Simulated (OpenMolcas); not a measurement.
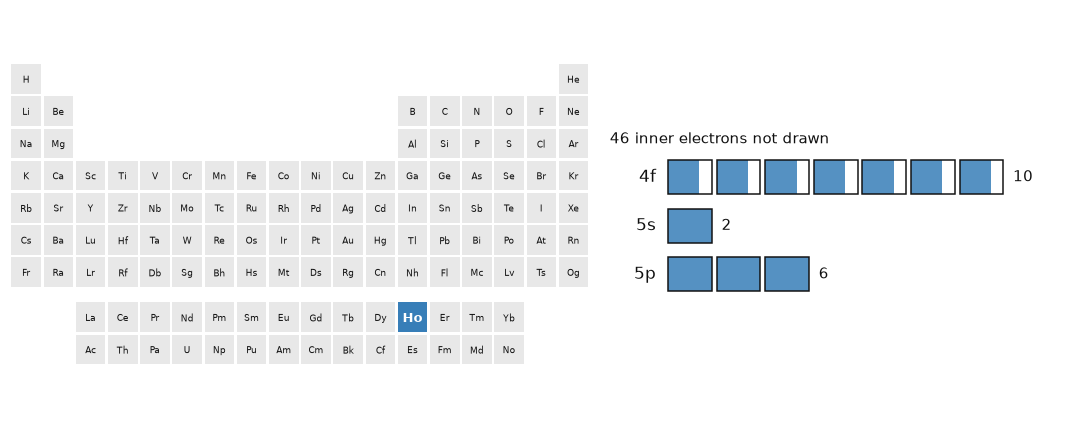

Left, the place of holmium in the periodic table; right, the outer shells of the leading configuration of the lowest level: a box for each of the 2l + 1 orbitals, shaded by the share of the shell that is filled, with the electron count at the right.

## Ho³⁺: multiconfigurational calculation (part 1 of 2)

Ho³⁺, among 8 point charges of −1 e at 2.49 Å, cube (Oh), whose field is part of the energies. Computed at this level: state-averaged CASSCF, active space 10 electrons in the shell 4f, basis ANO-RCC-VDZP, DKH2 scalar Hamiltonian, spin-orbit coupling by RASSI with atomic mean-field integrals (OpenMolcas).

## The program's output (extracts)
```
--- SEWARD ---
Basis set label: HO.ANO-RCC...7S6P4D2F1G.

      Electronic valence basis set:
      ------------------
      Associated Effective Charge  67.000000 au
      Associated Actual Charge     67.000000 au
      Nuclear Model: Point charge

      Shell  nPrim  nBasis  Cartesian Spherical Contaminant
         s      25       7        X
         p      22       6        X
         d      15       4                 X
         f      11       2                 X
         g       4       1                 X
                  Relativistic Douglas-Kroll-Hess integrals:
                    - DKH order of Hamiltonian: 2
                    - DKH order of Properties : 0
                  Atomic mean-field integrals
--- RASSCF ---
Wave function specifications:
      -----------------------------

      Number of closed shell electrons          54
      Number of electrons in active shells      10
      Max number of holes in RAS1 space          0
      Max nr of electrons in RAS3 space          0
      Number of inactive orbitals               27
      Number of active orbitals                  7
      Number of secondary orbitals              34
      Spin quantum number                      2.0
      State symmetry                             1
Orbital specifications:
      -----------------------

      Symmetry species                           1   2
                                                ag  au
      Frozen orbitals                            0   0
      Inactive orbitals                         15  12
      Active orbitals                            0   7
      RAS1 orbitals                              0   0
      RAS2 orbitals                              0   7
      RAS3 orbitals                              0   0
      Secondary orbitals                        21  13
      Deleted orbitals                           0   0
      Number of basis functions                 36  32
      Number of CSFs                            35
      Number of root(s) required                35
      Iter CI   SX   CI       RASSCF       Energy    max ROT     max BLB   max BLB  Level Ln srch  Step   QN
          iter iter root      energy       change     param      element    value   shift minimum  type update
 Nr of preliminary CI iterations:   1
      Total energies have been shifted. Add               -12000.00 au
        1   1    8    0  -608.43981437    0.00E+00   6.76E-02   14  27 2  3.19E-01*  0.00   0.00    SX    NO
        2   1    8    0  -608.48162252   -4.18E-02* -7.23E-02   16  29 2 -3.02E-01*  0.00   0.00    SX    NO
        3   1    8    0  -608.47141277    1.02E-02*  7.09E-02   14  27 2  3.28E-01*  0.00   0.00    SX    NO
        4   1    8    0  -608.48142785   -1.00E-02*  7.15E-02   16  29 2 -2.99E-01*  0.00   0.00    SX    NO
        5   1    8    0  -608.47008138    1.13E-02*  2.22E-02   16  29 2  3.31E-01*  0.00   0.49    LS   YES
        6   1    8    0  -608.56612973   -9.60E-02*  2.56E-02   16  29 2  1.28E-01*  0.00   1.64    SX   YES
        7   1    8    0  -608.57269878   -6.57E-03*  2.09E-02   16  29 2 -9.71E-02*  0.00   0.56    SX   YES
        8   1    8    0  -608.57513595   -2.44E-03*  1.85E-02   16  29 2  8.68E-02*  0.00   0.53    SX   YES
        9   1    8    0  -608.57689784   -1.76E-03*  1.67E-02   16  29 2 -7.53E-02*  0.00   0.53    SX   YES
       10   1    8    0  -608.57773942   -8.42E-04*  1.55E-02   16  29 2  7.10E-02*  0.00   0.52    SX   YES
        ...
       26   1    7    0  -608.58065575    7.72E-06*  7.67E-03   16  29 2  4.77E-02*  0.00   0.50    SX   YES
       27   1    7    0  -608.58265357   -2.00E-03*  2.26E-03   16  29 2 -1.98E-02*  0.00   0.70    QN   YES
       28   1    5    0  -608.58307746   -4.24E-04*  1.14E-05   12  25 2  7.33E-05   0.00   1.00    QN   YES
       29   1    4    0  -608.58307747   -4.89E-09  -1.49E-06   12  25 2  7.17E-06   0.00   1.11    QN   YES
      Convergence after 29 iterations
       30   1    4    0  -608.58307747   -7.28E-11  -1.49E-06   16  22 2  3.74E-07   0.00   1.11    QN   YES
      Natural orbitals and occupation numbers for root  1
      sym 2:   1.497451   1.204278   1.434457   1.497451   1.434457   1.434457   1.497451
      Natural orbitals and occupation numbers for root  2
      sym 2:   1.595583   1.174045   1.502307   1.825453   1.070965   1.402745   1.428902
      Natural orbitals and occupation numbers for root  3
      sym 2:   1.745087   1.001037   1.579097   1.420521   1.764274   1.235385   1.254599
::    RASSCF root number  1 Total energy: -12608.66433844
::    RASSCF root number  2 Total energy: -12608.66426492
::    RASSCF root number  3 Total energy: -12608.66426492
::    RASSCF root number  4 Total energy: -12608.66426492
::    RASSCF root number  5 Total energy: -12608.66420995
::    RASSCF root number  6 Total energy: -12608.66420995
::    RASSCF root number  7 Total energy: -12608.66420995
::    RASSCF root number  8 Total energy: -12608.66418646
::    RASSCF root number  9 Total energy: -12608.66375389
::    RASSCF root number 10 Total energy: -12608.66375389
::    RASSCF root number 11 Total energy: -12608.66375389
::    RASSCF root number 12 Total energy: -12608.66374537
::    RASSCF root number 13 Total energy: -12608.66374537
::    RASSCF root number 14 Total energy: -12608.58354467
::    RASSCF root number 15 Total energy: -12608.58308437
::    RASSCF root number 16 Total energy: -12608.58308437
::    RASSCF root number 17 Total energy: -12608.58308437
::    RASSCF root number 18 Total energy: -12608.58308405
::    RASSCF root number 19 Total energy: -12608.58291954
::    RASSCF root number 20 Total energy: -12608.58291954
::    RASSCF root number 21 Total energy: -12608.58291954
::    RASSCF root number 22 Total energy: -12608.53722920
::    RASSCF root number 23 Total energy: -12608.53711017
::    RASSCF root number 24 Total energy: -12608.53711017
::    RASSCF root number 25 Total energy: -12608.53711017
::    RASSCF root number 26 Total energy: -12608.53702662
::    RASSCF root number 27 Total energy: -12608.53702662
::    RASSCF root number 28 Total energy: -12608.53620287
::    RASSCF root number 29 Total energy: -12608.53620287
::    RASSCF root number 30 Total energy: -12608.53620287
--- RASSCF ---
Wave function specifications:
      -----------------------------

      Number of closed shell electrons          54
      Number of electrons in active shells      10
      Max number of holes in RAS1 space          0
      Max nr of electrons in RAS3 space          0
      Number of inactive orbitals               27
      Number of active orbitals                  7
      Number of secondary orbitals              34
      Spin quantum number                      1.0
      State symmetry                             1
Orbital specifications:
      -----------------------

      Symmetry species                           1   2
                                                ag  au
      Frozen orbitals                            0   0
      Inactive orbitals                         15  12
      Active orbitals                            0   7
      RAS1 orbitals                              0   0
      RAS2 orbitals                              0   7
      RAS3 orbitals                              0   0
      Secondary orbitals                        21  13
      Deleted orbitals                           0   0
      Number of basis functions                 36  32
      Number of CSFs                           210
      Number of root(s) required               162
      Iter CI   SX   CI       RASSCF       Energy    max ROT     max BLB   max BLB  Level Ln srch  Step   QN
          iter iter root      energy       change     param      element    value   shift minimum  type update
 Nr of preliminary CI iterations:   1
        1   1    0    0-12608.47304989    0.00E+00   0.00E+00   13  26 2 -1.04E-02*  0.00   0.00    SX    NO
      Natural orbitals and occupation numbers for root  1
      sym 2:   1.406919   1.417830   1.440444   1.448004   1.408091   1.440657   1.438056
      Natural orbitals and occupation numbers for root  2
      sym 2:   1.438880   1.417756   1.440373   1.402905   1.446111   1.437998   1.415977
      Natural orbitals and occupation numbers for root  3
      sym 2:   1.441192   1.418475   1.403933   1.445953   1.414495   1.437448   1.438504
::    RASSCF root number  1 Total energy: -12608.56764519
::    RASSCF root number  2 Total energy: -12608.56764519
::    RASSCF root number  3 Total energy: -12608.56764519
::    RASSCF root number  4 Total energy: -12608.56763842
::    RASSCF root number  5 Total energy: -12608.56763842
::    RASSCF root number  6 Total energy: -12608.56763509
::    RASSCF root number  7 Total energy: -12608.56763509
::    RASSCF root number  8 Total energy: -12608.56763509
::    RASSCF root number  9 Total energy: -12608.56757832
::    RASSCF root number 10 Total energy: -12608.56757408
::    RASSCF root number 11 Total energy: -12608.56757408
::    RASSCF root number 12 Total energy: -12608.56757408
::    RASSCF root number 13 Total energy: -12608.56756947
::    RASSCF root number 14 Total energy: -12608.56756947
::    RASSCF root number 15 Total energy: -12608.56756947
::    RASSCF root number 16 Total energy: -12608.54094011
::    RASSCF root number 17 Total energy: -12608.54094011
::    RASSCF root number 18 Total energy: -12608.54094011
::    RASSCF root number 19 Total energy: -12608.54088099
::    RASSCF root number 20 Total energy: -12608.54088099
::    RASSCF root number 21 Total energy: -12608.54065461
::    RASSCF root number 22 Total energy: -12608.54065461
::    RASSCF root number 23 Total energy: -12608.54065461
::    RASSCF root number 24 Total energy: -12608.54045584
::    RASSCF root number 25 Total energy: -12608.54045584
::    RASSCF root number 26 Total energy: -12608.54045584
::    RASSCF root number 27 Total energy: -12608.53061501
::    RASSCF root number 28 Total energy: -12608.53061501
::    RASSCF root number 29 Total energy: -12608.53053679
::    RASSCF root number 30 Total energy: -12608.53053679
--- RASSCF ---
Wave function specifications:
      -----------------------------

      Number of closed shell electrons          54
      Number of electrons in active shells      10
      Max number of holes in RAS1 space          0
      Max nr of electrons in RAS3 space          0
      Number of inactive orbitals               27
      Number of active orbitals                  7
      Number of secondary orbitals              34
      Spin quantum number                      0.0
      State symmetry                             1
Orbital specifications:
      -----------------------

      Symmetry species                           1   2
                                                ag  au
      Frozen orbitals                            0   0
      Inactive orbitals                         15  12
      Active orbitals                            0   7
      RAS1 orbitals                              0   0
      RAS2 orbitals                              0   7
      RAS3 orbitals                              0   0
      Secondary orbitals                        21  13
      Deleted orbitals                           0   0
      Number of basis functions                 36  32
      Number of CSFs                           196
      Number of root(s) required               162
      Iter CI   SX   CI       RASSCF       Energy    max ROT     max BLB   max BLB  Level Ln srch  Step   QN
          iter iter root      energy       change     param      element    value   shift minimum  type update
 Nr of preliminary CI iterations:   1
        1   1    0    0-12608.39144112    0.00E+00   0.00E+00   15  28 2 -1.78E-02*  0.00   0.00    SX    NO
      Natural orbitals and occupation numbers for root  1
      sym 2:   1.655381   1.096007   1.263728   1.339215   1.263305   1.721820   1.660544
      Natural orbitals and occupation numbers for root  2
      sym 2:   1.323567   1.095910   1.778224   1.273291   1.596007   1.649351   1.283650
      Natural orbitals and occupation numbers for root  3
      sym 2:   1.283057   1.095913   1.776844   1.273107   1.595961   1.651132   1.323985
::    RASSCF root number  1 Total energy: -12608.50878134
::    RASSCF root number  2 Total energy: -12608.50878134
::    RASSCF root number  3 Total energy: -12608.50878134
::    RASSCF root number  4 Total energy: -12608.50872826
::    RASSCF root number  5 Total energy: -12608.50872308
::    RASSCF root number  6 Total energy: -12608.50872308
::    RASSCF root number  7 Total energy: -12608.50872308
::    RASSCF root number  8 Total energy: -12608.50871910
::    RASSCF root number  9 Total energy: -12608.50871910
::    RASSCF root number 10 Total energy: -12608.50854674
::    RASSCF root number 11 Total energy: -12608.50854674
::    RASSCF root number 12 Total energy: -12608.50854674
::    RASSCF root number 13 Total energy: -12608.50849988
::    RASSCF root number 14 Total energy: -12608.50849988
::    RASSCF root number 15 Total energy: -12608.50849886
::    RASSCF root number 16 Total energy: -12608.50849886
::    RASSCF root number 17 Total energy: -12608.50849886
::    RASSCF root number 18 Total energy: -12608.49131838
::    RASSCF root number 19 Total energy: -12608.49131838
::    RASSCF root number 20 Total energy: -12608.49086826
::    RASSCF root number 21 Total energy: -12608.49086826
::    RASSCF root number 22 Total energy: -12608.49086826
::    RASSCF root number 23 Total energy: -12608.47801223
::    RASSCF root number 24 Total energy: -12608.47801223
::    RASSCF root number 25 Total energy: -12608.47801223
::    RASSCF root number 26 Total energy: -12608.47736098
::    RASSCF root number 27 Total energy: -12608.47736098
::    RASSCF root number 28 Total energy: -12608.47722713
::    RASSCF root number 29 Total energy: -12608.47722713
::    RASSCF root number 30 Total energy: -12608.47722713
--- RASSI ---
SPIN-FREE ENERGIES:
  (Shifted by EMIN (a.u.) =     -12608.6643384401)

 SF State       Relative EMIN(au)   Rel lowest level(eV)    D:o, cm**(-1)      L_eff

     1             0.0000000000        0.0000000000              0.0000         6.0
     2             0.0000735251        0.0020007197             16.1369         6.0
     3             0.0000735251        0.0020007197             16.1369         6.0
     4             0.0000735251        0.0020007197             16.1369         6.0
     5             0.0001284918        0.0034964406             28.2007         6.0
     6             0.0001284918        0.0034964406             28.2007         6.0
     7             0.0001284918        0.0034964406             28.2007         6.0
     8             0.0001519848        0.0041357171             33.3568         6.0
     9             0.0005845472        0.0159063403            128.2933         6.0
    10             0.0005845472        0.0159063403            128.2933         6.0
    11             0.0005845472        0.0159063403            128.2933         6.0
    12             0.0005930688        0.0161382249            130.1636         6.0
    13             0.0005930688        0.0161382249            130.1636         6.0
    14             0.0807937656        2.1985103616          17732.1819         3.0
    15             0.0812540736        2.2110359805          17833.2078         3.0
    16             0.0812540736        2.2110359805          17833.2078         3.0
    17             0.0812540736        2.2110359805          17833.2078         3.0
    18             0.0812543945        2.2110447126          17833.2783         0.0
    19             0.0814188995        2.2155211232          17869.3830         3.0
    20             0.0814188995        2.2155211232          17869.3830         3.0
    21             0.0814188995        2.2155211232          17869.3830         3.0
    31             0.0966932536        2.6311574717          21221.7162         7.0
    32             0.0966932536        2.6311574717          21221.7162         7.0
    33             0.0966932536        2.6311574717          21221.7162         7.0
    34             0.0967000220        2.6313416486          21223.2017         7.0
    35             0.0967000220        2.6313416486          21223.2017         7.0
    36             0.0967033466        2.6314321166          21223.9314         7.0
    37             0.0967033466        2.6314321166          21223.9314         7.0
    38             0.0967033466        2.6314321166          21223.9314         7.0
    39             0.0967601187        2.6329769643          21236.3914         7.0
    40             0.0967643579        2.6330923174          21237.3218         7.0
    41             0.0967643579        2.6330923174          21237.3218         7.0
    42             0.0967643579        2.6330923174          21237.3218         7.0
    43             0.0967689742        2.6332179344          21238.3349         7.0
    44             0.0967689742        2.6332179344          21238.3349         7.0
    45             0.0967689742        2.6332179344          21238.3349         7.0
    46             0.1233983321        3.3578396778          27082.8035         5.0
    47             0.1233983321        3.3578396778          27082.8035         5.0
    48             0.1233983321        3.3578396778          27082.8035         5.0
    49             0.1234574521        3.3594484136          27095.7788         5.0
Eigenvalues of complex Hamiltonian:
   -----------------------------------
  (Shifted by EMIN (a.u.) =     -12608.6643384401)

 SO State       Relative EMIN(au)   Rel lowest level(eV)    D:o, cm**(-1)     J-value
```

(Continued in part 2.) Outcome of the run: converged.

The OpenMolcas run behind this took 60 s on one thread of Arm Neoverse V2. Command: `OMP_NUM_THREADS=1 MOLCAS_MEM=2252 MOLCAS_PROJECT=a pymolcas a.inp > a.log`. The host was shared with other jobs, which can slow a run.
